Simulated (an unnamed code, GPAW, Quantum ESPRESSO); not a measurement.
# Bands by layer and vacuum level of bilayer T-SnBr2

How far below the vacuum do the levels of bilayer T-SnBr2 lie, and where along the normal do they sit? Spin–orbit coupling is left out of the bands unless a step names it.

Main program and level: unnamed code, Quantum ESPRESSO 7.5 and GPAW 26.7.0; DFT, LDA, plane-wave PAW, default files, scalar-relativistic, in the first sound run; inputs show where later runs differ.

### Step 1. Starting point

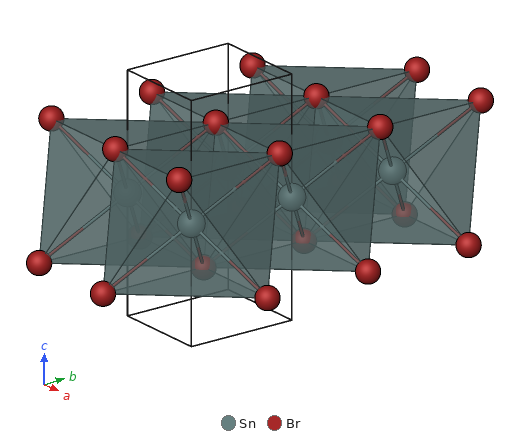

The starting structure, seen slightly off an axis (tin teal, bromine red). 1×2×1 cells are drawn. Some periodic images of atoms are drawn too.

### Step 2. The crystal that the slab is cut from

The crystal itself, as given and without relaxation, is the reference for what the surface changes.

input.yaml

```yaml
crystal:
  lattice:
    - [4.3298098377, 0.0, 0.0]
    - [-2.1649049189, 3.749725313, 0.0]
    - [0.0, 0.0, 6.55990546]
  atoms:
    - { symbol: Sn, position: [0.0, 0.0, 0.5] }
    - { symbol: Br, position: [0.3333333333, 0.6666666667, 0.75500383] }
    - { symbol: Br, position: [0.6666666667, 0.3333333333, 0.24499617] }
kpoints:
  mp_grid: { grid: [6, 6, 4] }
scf:
  occupations: { method: fermi_dirac, width: 0.02 }
  n_extra_bands: 12
hamiltonian:
  xc: lda
  pseudopotentials: { kind: paw }
output:
  forces: true
  stress: true
  efg: { contact_densities: true }
  dos:
    projected: true
    de: 0.05
    e_range: [-30, 12]
    nscf_kmesh: { grid: [12, 12, 6] }
```

On the command line:

```console
$ dft run input.yaml --threads 4 --pin off --max-ram 12288MiB --backend cpu --events-out ev --progress --plain --runs-dir out
```

Numbers of over 12 decimals in the logs are rounded to 6 here.

Log:

```text
scf.n_extra_bands = 12 over 14 filled bands (N_el = 28.0): the run solves 26 bands
Sn: output.efg is read without spin–orbit coupling, which moves field gradients at and beside such atoms by some per cent and up to a factor of two; PAW files take it under magnetization.noncollinear and magnetization.spin_orbit
Engine: dft, x86_64-unknown-linux-gnu
Pseudopotentials: kind: paw
Pseudopotential: Sn, paw, valence charge 14, recommended cutoff 420 eV (normal), Sn.paw
Pseudopotential: Br, paw, valence charge 7, recommended cutoff 420 eV (normal), Br.paw
Functional definition: SPW92
  exchange = slater_x
  correlation = pw_c
Crystal: 3 atoms, lattice volume = 106.504 Å³
Basis set: ecut = 420 eV, 2055 PW (Γ)
Bands: 26, of which v1, the nominal top of the filled ones, is band 14 counted from 1 (13 counted from 0)
Symmetry: 12 space group operations
Space group: P-3m1 (ITA 164), of the structure as read, at distance tolerance 4.7e-5 Å
k-points: 24 of 144
Non-local potential: Sn, projectors of the file, l = 0: 2, l = 1: 2, l = 2: 2, l = 3: 2
Non-local potential: Br, projectors of the file, l = 0: 2, l = 1: 2, l = 2: 2
PAW form: soft (Blöchl's): semilocal exchange-correlation on the pseudo side does not see the compensation charge
PAW frozen core: Sn, regenerated for the run's functional, and the local potential with it (the file was generated under x = pbe(κ = 0.804, μ = 0.219515), c = pbe(β = 0.066725))
PAW frozen core: Br, regenerated for the run's functional, and the local potential with it (the file was generated under x = pbe(κ = 0.804, μ = 0.219515), c = pbe(β = 0.066725))
PAW one-centre angular grid: Sn, 590 points (default); XC on 64 Gauss nodes
PAW one-centre angular grid: Br, 110 points (default); XC on 64 Gauss nodes
Initial density: superposition of atomic densities (neutral atoms: chi_scale 0, normalization atom), corrected by the library's trained network
Initial wavefunctions: pseudopotential atomic-orbital guess
Functional: x = slater, c = lda
SCF iter   1: F=—  HF=-11269.273529 eV  |F-HF|=—  |Δ(HF+E_count)|=         —  Δρ=4.33e-3  dr2=1.39e-2  ethr=1.77e-3  ⟨swp⟩=7.2  Hψ=3438  notcnv=0  defer=26
preconditioner: auto → Resta (q_TF=auto, 2.184 Å⁻¹)  ε∞=2.3  [insulator: Δε(μ)=1.719 eV  Ē_g=13.395 eV  σ=0.020 eV  W_gap=1.00  n_scr=22 (ndim 8)  ℏωp=15.3 eV  f_vac=0.086  D(μ)=0.00/eV (n_scr^D=0)  ε∞_Penn≈2.3]
SCF iter   2: F=—  HF=-11269.267444 eV  |F-HF|=—  |Δ(HF+E_count)|=   6.09e-3  Δρ=2.20e-3  dr2=3.33e-3  ethr=4.96e-5  ⟨swp⟩=2.3  Hψ=1161  notcnv=0  defer=126
SCF iter   3: F=—  HF=-11269.266412 eV  |F-HF|=—  |Δ(HF+E_count)|=   1.03e-3  Δρ=3.47e-4  dr2=1.69e-4  ethr=1.19e-5  ⟨swp⟩=2.0  Hψ=941  notcnv=0  defer=130
SCF iter   4: F=—  HF=-11269.266333 eV  |F-HF|=—  |Δ(HF+E_count)|=   7.94e-5  Δρ=9.16e-5  dr2=1.41e-5  ethr=6.02e-7  ⟨swp⟩=2.0  Hψ=825  notcnv=0  defer=130
SCF iter   5: F=—  HF=-11269.266334 eV  |F-HF|=—  |Δ(HF+E_count)|=   6.37e-7  Δρ=1.91e-5  dr2=7.18e-7  ethr=5.04e-8  ⟨swp⟩=2.0  Hψ=651  notcnv=0  defer=130
SCF iter   6: F=—  HF=-11269.266334 eV  |F-HF|=—  |Δ(HF+E_count)|=   2.25e-7  Δρ=9.20e-6  dr2=2.99e-7  ethr=3.57e-10  ⟨swp⟩=12.4  Hψ=3862  notcnv=0
SCF iter   7: F=-11269.266334 eV  HF=-11269.266334 eV  |F-HF|=3.41e-9  |Δ(HF+E_count)|=   4.52e-8  Δρ=2.05e-6  dr2=6.14e-9  ethr=3.57e-10  ⟨swp⟩=4.0  Hψ=1921  notcnv=0
SCF 1 converged in 7 iterations: F = -11269.266334 eV  dr2 = 6.14e-9
  greatest PAW one-centre occupation: 0.993 electrons in one spin orbital (limit 2), on the Sn atom at site 0 (counted from 0), in its partial waves of l = 2
NSCF: frozen V_eff on 100 k-points
SCF converged after 7 iterations
Free energy (F): -11269.266334 eV
Harris-Foulkes:  -11269.266334 eV  (|F-HF|=3.41e-9)
Internal energy: -11269.266334 eV  (E = F + TS)
E sigma→0 (E₀):  -11269.266334 eV
Fermi energy:    3.770901 eV
--- Per-component energies (eV) ---
  E_band       = -218.316632
  E_kinetic    = 450.943237
  E_local      = -1961.559626  (includes V_loc(G=0)·N_el)
  E_nonlocal   = 114.495673
  E_hartree    = 927.742224
  E_xc         = -900.864791
  E_vxc        = -307.088900  (∫ρ·V_xc dr)
  E_paw        = -8310.980778  (= ΣΔE_a)
  E_vpaw       = -370.592040  (= ΣTr[D̂ρ^β])
  E_aug_tail   = -0.000001  (compensation charges beyond the density's cutoff)
  E_ewald      = -1589.880193
  E_core_change = 0.837921  (= ΣΔE_core)
  E_smearing   = -0.000000  (= −TS)
  E_closure    = -0.000000  (closes the sum)
  Σ components = -11269.266334   (vs F -11269.266334, Δ=0.00e0)
--- Forces (eV/Å), atoms counted from 1 ---
  atom   1  Sn     0.00000000     0.00000000     0.00000000
  atom   2  Br    -0.00000000    -0.00000000    -0.22118501
  atom   3  Br     0.00000000     0.00000000     0.22118501
  max |Σ_I F_I| component: 1.85e-17 eV/Å
--- Stress (GPa, compression-positive) ---
       -2.120321       0.000000      -0.000000
        0.000000      -2.120321      -0.000000
       -0.000000      -0.000000      -2.016732
  P = ⅓ Tr σ = -2.0858 GPa (-20.858 kbar)
--- PAW observables at the nuclei: V_zz in 10²¹ V/m², potentials from the cell's mean, atoms counted from 1 ---
  atom   1  Sn V_zz =    +1.949066   η = 0.0000   by run symmetry: allowed
            electrostatic potential = -8166.273254 V   contact ρ = 1231597.969845 e/Å³
  atom   2  Br V_zz =    -0.911919   η = 0.0000   by run symmetry: allowed
            electrostatic potential = -4905.975275 V   contact ρ = 291870.724745 e/Å³
  atom   3  Br V_zz =    -0.911919   η = 0.0000   by run symmetry: allowed
            electrostatic potential = -4905.975275 V   contact ρ = 291870.724745 e/Å³
--- Band table (eV; the first three rows and the last of 24) ---
  k-point 0: bands = [... 10 lower, 1.2259, 1.2259, 1.5898, 1.7093, 4.9225, 6.3788, 6.3788, 9.4417, ... 8 higher]
  k-point 1: bands = [... 10 lower, 1.1268, 1.2962, 1.2962, 2.3515, 4.7907, 6.3152, 6.3152, 9.7598, ... 8 higher]
  k-point 2: bands = [... 10 lower, 1.0984, 1.3356, 1.3356, 2.6858, 4.6405, 6.2537, 6.2537, 10.2244, ... 8 higher]
  k-point 23: bands = [... 10 lower, -0.1817, 1.4372, 1.4372, 2.8874, 6.3118, 6.3118, 7.1326, 10.5053, ... 8 higher]
```

Wall time 6.1 s (4 threads of Intel Xeon Platinum 8375C at 2.90GHz (Ice Lake), shared host); peak memory 0.7 GiB; 16 s of CPU time.

Reading the cycles: dr2 is the Hartree energy of the density residual (eV), the measure of convergence; HF is the Harris–Foulkes estimate of the energy, which meets the free energy F at convergence.

This step gave:

```yaml
free_energy: -11269.2663 eV
fermi_energy: 3.771 eV
symmetry_operations: 12
pressure: -2.086 GPa
gap_on_the_k_mesh: 1.753 eV
zero_of_energy: valence-band maximum
share_of_occupied_states_in_no_projected_shell: 0.0029 of the occupied states in the window
```

Maxima picked by a test of local sharpness, so broad peaks and shoulders can be missing; peaks within 0.45 eV of a curve's cut are left out. Valence peaks, by row:

```csv
photon energy (eV),binding energy (eV),height (% of the maximum within 13 eV),main shell,its share (%)
21.2,6.316,9.943,Br 4p,99.09
21.2,2.516,59.72,Br 4p,96
21.2,1.616,100,Br 4p,99.47
21.2,0.3159,49,Br 4p,99.7
150,20.67,81.31,Sn 4d,99.2
150,13.97,92.61,Br 4s,97.41
150,6.316,37.86,Sn 5s,64.76
150,2.516,61.51,Br 4p,91.85
150,1.616,100,Br 4p,98.01
150,0.3159,62.82,Br 4p,76.62
1487,20.67,349.5,Sn 4d,99.86
1487,13.97,68.75,Br 4s,92.44
1487,6.316,32.12,Sn 5s,60.12
1487,2.566,62.71,Br 4p,89.14
1487,1.616,100,Br 4p,97.28
1487,0.3159,59.73,Br 4p,79.98
5415,20.67,177.3,Sn 4d,99.46
5415,13.97,143.1,Br 4s,96.35
5415,6.316,63.59,Sn 5s,76.06
5415,2.566,66.55,Br 4p,82.82
5415,1.616,100,Br 4p,95.91
5415,0.3159,76.01,Br 4p,61.97
```

Recipe: projected DOS times atomic cross section and asymmetry factor (unpolarised light, 90° from the beam), occupied states only, Fermi edge at 77 K, a Lorentzian width of 0.2 eV growing by 0.05 eV per eV of binding energy, and a resolution of 0.1 eV. Curves are cut 10 eV under the photon energy, above any shell that the free atom's threshold puts out of reach, or at the lower edge of the window: 11.2 eV at 21.2 eV, 22.2 eV at 150 eV, 22.2 eV at 1486.7 eV and 22.2 eV at 5414.7 eV. Matrix elements of the solid and inelastic losses aren't modelled, nor non-dipole terms, which matter above 3 keV.

Share of each shell in the spectrum's area (%), by photon energy:

```csv
shell,21.2 eV,150 eV,1486.7 eV,5414.7 eV
Sn 5s,0.0,6.3,2.6,7.9
Sn 5p,2.4,1.4,1.1,2.3
Sn 4d,0.0,29.7,67.7,41.3
Br 4s,0.0,27.3,10.1,26.6
Br 4p,97.6,35.3,18.5,22.0
```

### Step 3. Relaxing the atoms

System of this step: SnBr2. The cell holds 6 atoms: 4 Br and 2 Sn. Its edges and angles: a = 4.330 Å, b = 4.330 Å, c = 24.906 Å, α = 90.0°, β = 90.0°, γ = 120.0°. It derives from SnBr2. How the cell was made: sheets cut from a layered crystal; 2 sheets. Regions: L1, 1 atom (1 Br); L2, 1 atom (1 Sn); L3, 1 atom (1 Br); rest, 3 atoms (2 Br and 1 Sn). Vacuum lies along c.

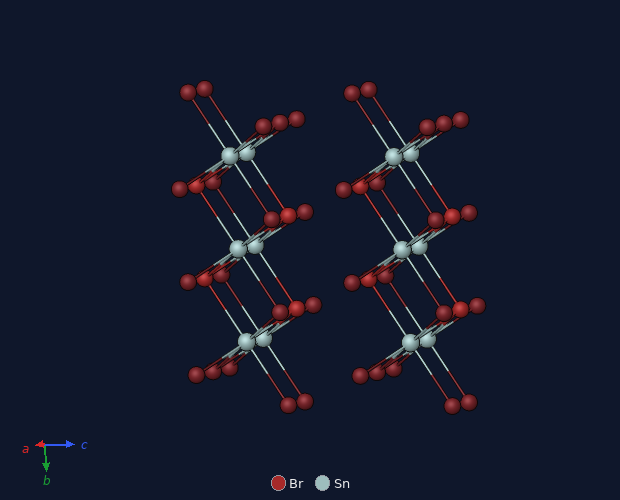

The cell of this step (bromine red, tin teal). 1×2×1 cells are drawn. Some periodic images of atoms are drawn too.

Levels and vacuum steps follow bond lengths, so the atoms are relaxed first. A dispersion term is on, which sets the spacing of the sheets. Its parameters are those fitted for PBE, a rough choice beside LDA, which binds strongly by itself.

input.yaml

```yaml
crystal:
  lattice:
    - [4.329809838, 0.0, 0.0]
    - [-2.164904919, 3.749725313, 0.0]
    - [0.0, 0.0, 24.9055074935]
  atoms:
    - { symbol: Br, position: [0.333333333, 0.666666667, 0.698861788] }
    - { symbol: Sn, position: [0.0, 0.0, 0.63169588] }
    - { symbol: Br, position: [0.666666667, 0.333333333, 0.564529972] }
    - { symbol: Br, position: [0.333333333, 0.666666667, 0.435470028] }
    - { symbol: Sn, position: [0.0, 0.0, 0.36830412] }
    - { symbol: Br, position: [0.666666667, 0.333333333, 0.301138212] }
kpoints:
  mp_grid: { grid: [6, 6, 1] }
scf:
  occupations: { method: fermi_dirac, width: 0.02 }
  n_extra_bands: 8
hamiltonian:
  xc: lda
  pseudopotentials: { kind: paw }
  dispersion: d3bj
output:
  forces: true
  write_potential: true
  volumetric_format: []
relax:
  f_tol: 0.03
  max_steps: 45
```

Log:

```text
Warning: the engine holds no damping parameters fitted to this dispersion correction and functional, so the run takes those fitted to pbe (hamiltonian.dispersion, under Limitations)
[...]
Crystal: 6 atoms, lattice volume = 404.356 Å³
Basis set: ecut = 420 eV, 7937 PW (Γ)
Bands: 36, of which v1, the nominal top of the filled ones, is band 28 counted from 1 (27 counted from 0)
Symmetry: 12 space group operations
[...]
k-points: 7 of 36
[...]
SCF iter   1: F=—  HF=-22539.640927 eV  |F-HF|=—  |Δ(HF+E_count)|=         —  Δρ=3.21e-3  dr2=5.39e-2  ethr=1.77e-3  ⟨swp⟩=9.6  Hψ=1340  notcnv=0
[...]
SCF iter   6: F=-22539.626143 eV  HF=-22539.626144 eV  |F-HF|=1.11e-6  |Δ(HF+E_count)|=   1.35e-5  Δρ=2.35e-5  dr2=3.25e-6  ethr=4.02e-8  ⟨swp⟩=12.0  Hψ=2486  notcnv=0
SCF 1 converged in 6 iterations: F = -22539.626143 eV  dr2 = 3.25e-6
[...]
relax step   1: F+E_penalty+E_count = -22539.62614301 eV  Δ(F+E_penalty+E_count) = +0.000e0 eV  max|allowed force component| = 3.798e-1 eV/Å  Δτ_max = 0.0000 Å  (6 SCF iters, dr2 threshold 2.25e-5 eV, accepted)
[...]
iter 1 solved again at ethr=7.17e-5 eV; its pass at ethr=3.10e-3 eV (dr2=4.02e-2 eV) is discarded
[...]
SCF iter   6: F=-22539.716957 eV  HF=-22539.716957 eV  |F-HF|=2.58e-7  |Δ(HF+E_count)|=   1.46e-6  Δρ=1.60e-5  dr2=8.18e-7  ethr=1.61e-8  ⟨swp⟩=11.6  Hψ=2094  notcnv=0
SCF 2 converged in 6 iterations: F = -22539.716957 eV  dr2 = 8.18e-7
[...]
relax step   2: F+E_penalty+E_count = -22539.71695686 eV  Δ(F+E_penalty+E_count) = -9.081e-2 eV  max|allowed force component| = 8.944e-2 eV/Å  Δτ_max = 0.1944 Å  (6 SCF iters, dr2 threshold 9.01e-6 eV, accepted)
SCF iter   1: F=—  HF=-22539.800383 eV  |F-HF|=—  |Δ(HF+E_count)|=         —  Δρ=3.98e-3  dr2=5.13e-2  ethr=1.87e-3  ⟨swp⟩=6.4  Hψ=895  notcnv=0
[...]
SCF iter   7: F=-22539.790825 eV  HF=-22539.790825 eV  |F-HF|=3.43e-8  |Δ(HF+E_count)|=   5.36e-7  Δρ=3.93e-6  dr2=7.52e-8  ethr=1.79e-10  ⟨swp⟩=8.6  Hψ=2083  notcnv=0
SCF 3 converged in 7 iterations: F = -22539.790825 eV  dr2 = 7.52e-8
relax step   3: F+E_penalty+E_count = -22539.79082468 eV  Δ(F+E_penalty+E_count) = -7.387e-2 eV  max|allowed force component| = 6.768e-2 eV/Å  Δτ_max = 0.1936 Å  (7 SCF iters, accepted)
[...]
relax step   4: F+E_penalty+E_count = -22539.82215522 eV  Δ(F+E_penalty+E_count) = -3.133e-2 eV  max|allowed force component| = 8.641e-2 eV/Å  Δτ_max = 0.1950 Å  (7 SCF iters, accepted)
[...]
relax step   5: F+E_penalty+E_count = -22539.82395115 eV  Δ(F+E_penalty+E_count) = -1.796e-3 eV  max|allowed force component| = 8.643e-3 eV/Å  Δτ_max = 0.0251 Å  (5 SCF iters, dr2 threshold 4.28e-6 eV, accepted)
[...]
SCF iter   3: F=-22539.823951 eV  HF=-22539.823951 eV  |F-HF|=4.18e-9  |Δ(HF+E_count)|=   2.23e-8  Δρ=2.70e-6  dr2=4.09e-8  ethr=1.79e-10  ⟨swp⟩=8.0  Hψ=1731  notcnv=0
SCF 6 converged in 3 iterations: F = -22539.823951 eV  dr2 = 4.09e-8
relax step   6: F+E_penalty+E_count = -22539.82395147 eV  Δ(F+E_penalty+E_count) = -3.197e-7 eV  max|allowed force component| = 8.935e-3 eV/Å  Δτ_max = 0.0000 Å  (3 SCF iters, accepted)
NSCF: frozen V_eff on 7 k-points
the band table was solved once a step of the walk had ended and its energy, with any forces and stress, was formed, with the checks that follow a solve (1377 applications of the Hamiltonian). They found nothing against the state; the energy, forces and stress were not computed again (output.eigenvalues in the input reference)
WARN: The output density's exchange-correlation potential varies sharply where the density is thin. Do not read a vacuum level from v_tot or v_xc, or from such a field of the output density. On a cell that repeats whose density bears no net charge and no dipole along the vacuum's axis use v_es (v_loc + v_h of the components); under efield.dipole_correction with no amplitude use v_es + v_field, which holds any externa [...]
SCF converged after 3 iterations
Free energy (F): -22539.823951 eV
[...]
Internal energy: -22539.823951 eV  (E = F + TS)
E sigma→0 (E₀):  -22539.823951 eV
Fermi energy:    -0.509856 eV
[...]
--- Forces (eV/Å), atoms counted from 1 ---
  atom   1  Br     0.00000000    -0.00000000    -0.00208740
  atom   2  Sn     0.00000000     0.00000000    -0.00893498
  atom   3  Br    -0.00000000     0.00000000     0.00635096
  atom   4  Br    -0.00000000    -0.00000000    -0.00635096
  atom   5  Sn     0.00000000    -0.00000000     0.00893498
  atom   6  Br     0.00000000     0.00000000     0.00208740
  max |Σ_I F_I| component: 3.70e-17 eV/Å
--- Band table (eV; the first three rows and the last of 7) ---
  k-point 0: bands = [... 24 lower, -3.2197, -2.9506, -2.5161, -1.7370, 0.2085, 0.4440, 1.8078, 1.8078, ... 4 higher]
  k-point 1: bands = [... 24 lower, -3.0731, -2.7818, -1.9051, -1.7138, 0.8094, 1.0368, 1.7560, 2.0899, ... 4 higher]
  k-point 2: bands = [... 24 lower, -3.0409, -3.0010, -2.0144, -1.5764, 1.1466, 1.4814, 2.5428, 2.6871, ... 4 higher]
  k-point 6: bands = [... 24 lower, -2.8880, -2.8880, -1.7591, -1.2421, 2.3791, 2.3791, 2.8154, 2.8799, ... 4 higher]
--- Relaxed structure (6 steps of the walk, 6 accepted, 0 SCFs on fresh bases) ---
  F+E_penalty+E_count = -22539.82395147 eV   max|allowed force component| = 8.935e-3 eV/Å
  atoms:
    - { symbol: Br, position: [0.333333, 0.666667, 0.675628] }
    - { symbol: Sn, position: [0, 0, 0.612621] }
    - { symbol: Br, position: [0.666667, 0.333333, 0.549715] }
    - { symbol: Br, position: [0.333333, 0.666667, 0.450285] }
    - { symbol: Sn, position: [0, 0, 0.387379] }
    - { symbol: Br, position: [0.666667, 0.333333, 0.324372] }
```

The job ended after 11 s (4 threads; peak memory 0.97 GiB).

The steps of the relaxation:

```csv
step,energy less that of the first step (eV),largest force component (eV/Å)
1,0.0000,0.3798
2,-0.0908,0.0894
3,-0.1647,0.0677
4,-0.1960,0.0864
5,-0.1978,0.0086
6,-0.1978,0.0089
```

Forces are held to the 12 operations that the run works with; a distortion that breaks them can't arise in this run.

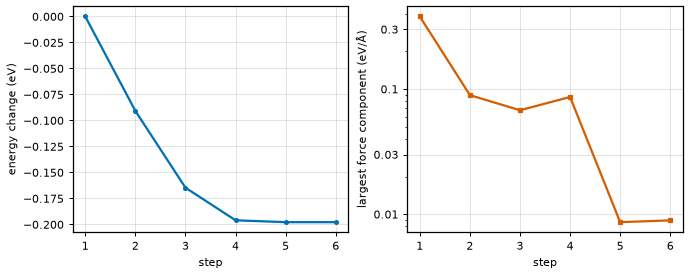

Energy and largest force along the relaxation.

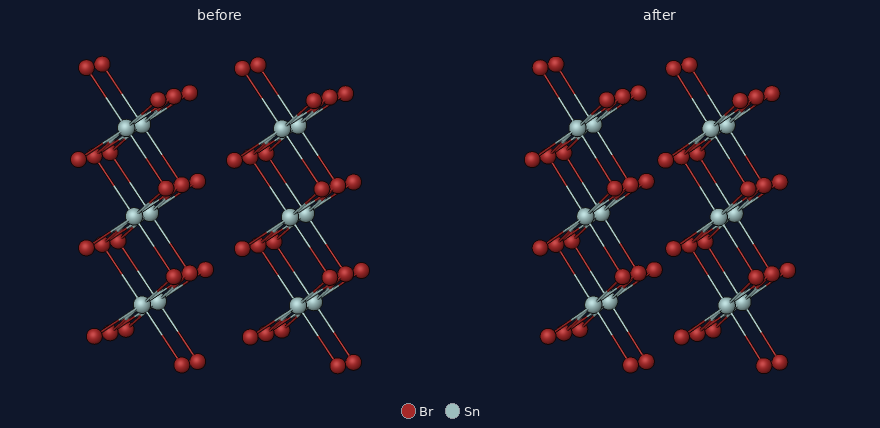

Before and after, at one scale.

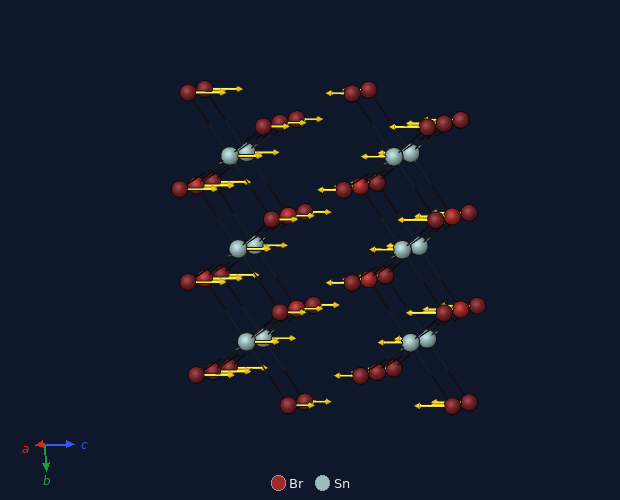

Displacements in the relaxation, exaggerated; the longest in the cell stands for 0.58 Å. 1×2×1 cells are drawn. Some periodic images of atoms are drawn too.

The atoms that moved most (Å):

```csv
atom,dx,dy,dz,length
Br1,0.000,0.000,-0.579,0.579
Br6,0.000,0.000,0.579,0.579
Sn5,0.000,0.000,0.475,0.475
Sn2,0.000,0.000,-0.475,0.475
Br4,0.000,0.000,0.369,0.369
Br3,0.000,0.000,-0.369,0.369
```

The relaxed structure:

```xyz
6
Lattice="4.3298 0.0000 0.0000 -2.1649 3.7497 0.0000 0.0000 0.0000 24.9055" Properties=species:S:1:pos:R:3
Br    0.0000    2.4998   16.8269
Sn    0.0000    0.0000   15.2576
Br    2.1649    1.2499   13.6909
Br    0.0000    2.4998   11.2146
Sn    0.0000    0.0000    9.6479
Br    2.1649    1.2499    8.0786
```

Numbers from this step:

```
free energy                                                         : -22539.8240 eV
Fermi energy                                                        : -0.5099 eV
gap on the k-mesh                                                   : 1.451 eV
ionisation potential, upper face                                    : 6.186 eV
upper vacuum level less the lowest empty level (Kohn–Sham affinity) : 4.736 eV
ionisation potential, lower face                                    : 6.186 eV
```

Moves this large partly reflect the lattice, which isn't this functional's own: the parent crystal stands at -2.1 GPa.

(Part 1 of 6 ends here.)

[Logs are printed without paths, hosts, clocks, repeated set-up lines and the standing remarks that a program may print on its own settings, such as how far it seeks lower states.]

[Hosts, paths, dates, database ids (printed as entryN), source tags and the programs' standing remarks are cut or masked in the printed files.]

[Maps of the electrostatic potential energy from the unnamed code leave out the sawtooth potential of an applied field or a dipole correction, so their vacuum need not be flat; work functions include it.]
